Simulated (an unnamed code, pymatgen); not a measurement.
# Lattice constants of VPt₃: measured and computed

VPt₃ (space group Pm3̄m, No. 221); a = 3.879 Å, as measured (Metallurgical Transactions 4, 455 (1973)). The cell and the atoms were relaxed at zero pressure with three functionals in the unnamed code.

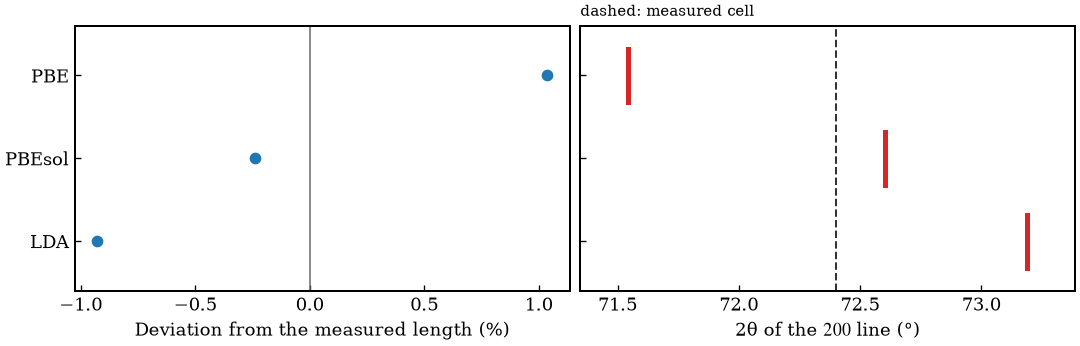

PBEsol comes closest to the measured volume (−0.7 %); LDA gives the smallest cell (−2.8 %) and PBE the largest (+3.1 %). LDA, PBEsol and PBE follow in their usual order: LDA binds most strongly, PBE least. All calculations end in a ferromagnetic state. The spins were started parallel; another magnetic order, which wasn't tried, would change the cell. In a powder pattern that matters: with Cr Kα radiation (2.2910 Å) the (200) line stands at 72.40° for the measured cell and between 71.54° and 73.19° for the computed ones, a smaller cell giving the larger angle. The computed cells leave out thermal expansion and zero-point motion, which usually make a real cell slightly larger; the temperature of the measurement isn't recorded.

| functional | a (Å) | volume (%) |
| --- | --- | --- |
| measured | 3.879 |  |
| LDA | 3.843 | −2.8 |
| PBEsol | 3.870 | −0.7 |
| PBE | 3.919 | +3.1 |

Run times and hardware (VPt3), all on 3 threads of Intel Xeon at 2.80GHz (Skylake/Cascade Lake), shared host:

| program | run | level | atoms | k-mesh | cutoff | wall time |
| --- | --- | --- | --- | --- | --- | --- |
| pymatgen | X-ray powder pattern | – | – | – | – | 2.4 s |
| unnamed code | cell relaxation | PBEsol, spin-polarised | 4 | 9×9×9 | 420 eV | 46 s |
| unnamed code | cell relaxation | PBE, spin-polarised | 4 | 9×9×9 | 420 eV | 46 s |
| unnamed code | cell relaxation | LDA, spin-polarised | 4 | 9×9×9 | 420 eV | 39 s |
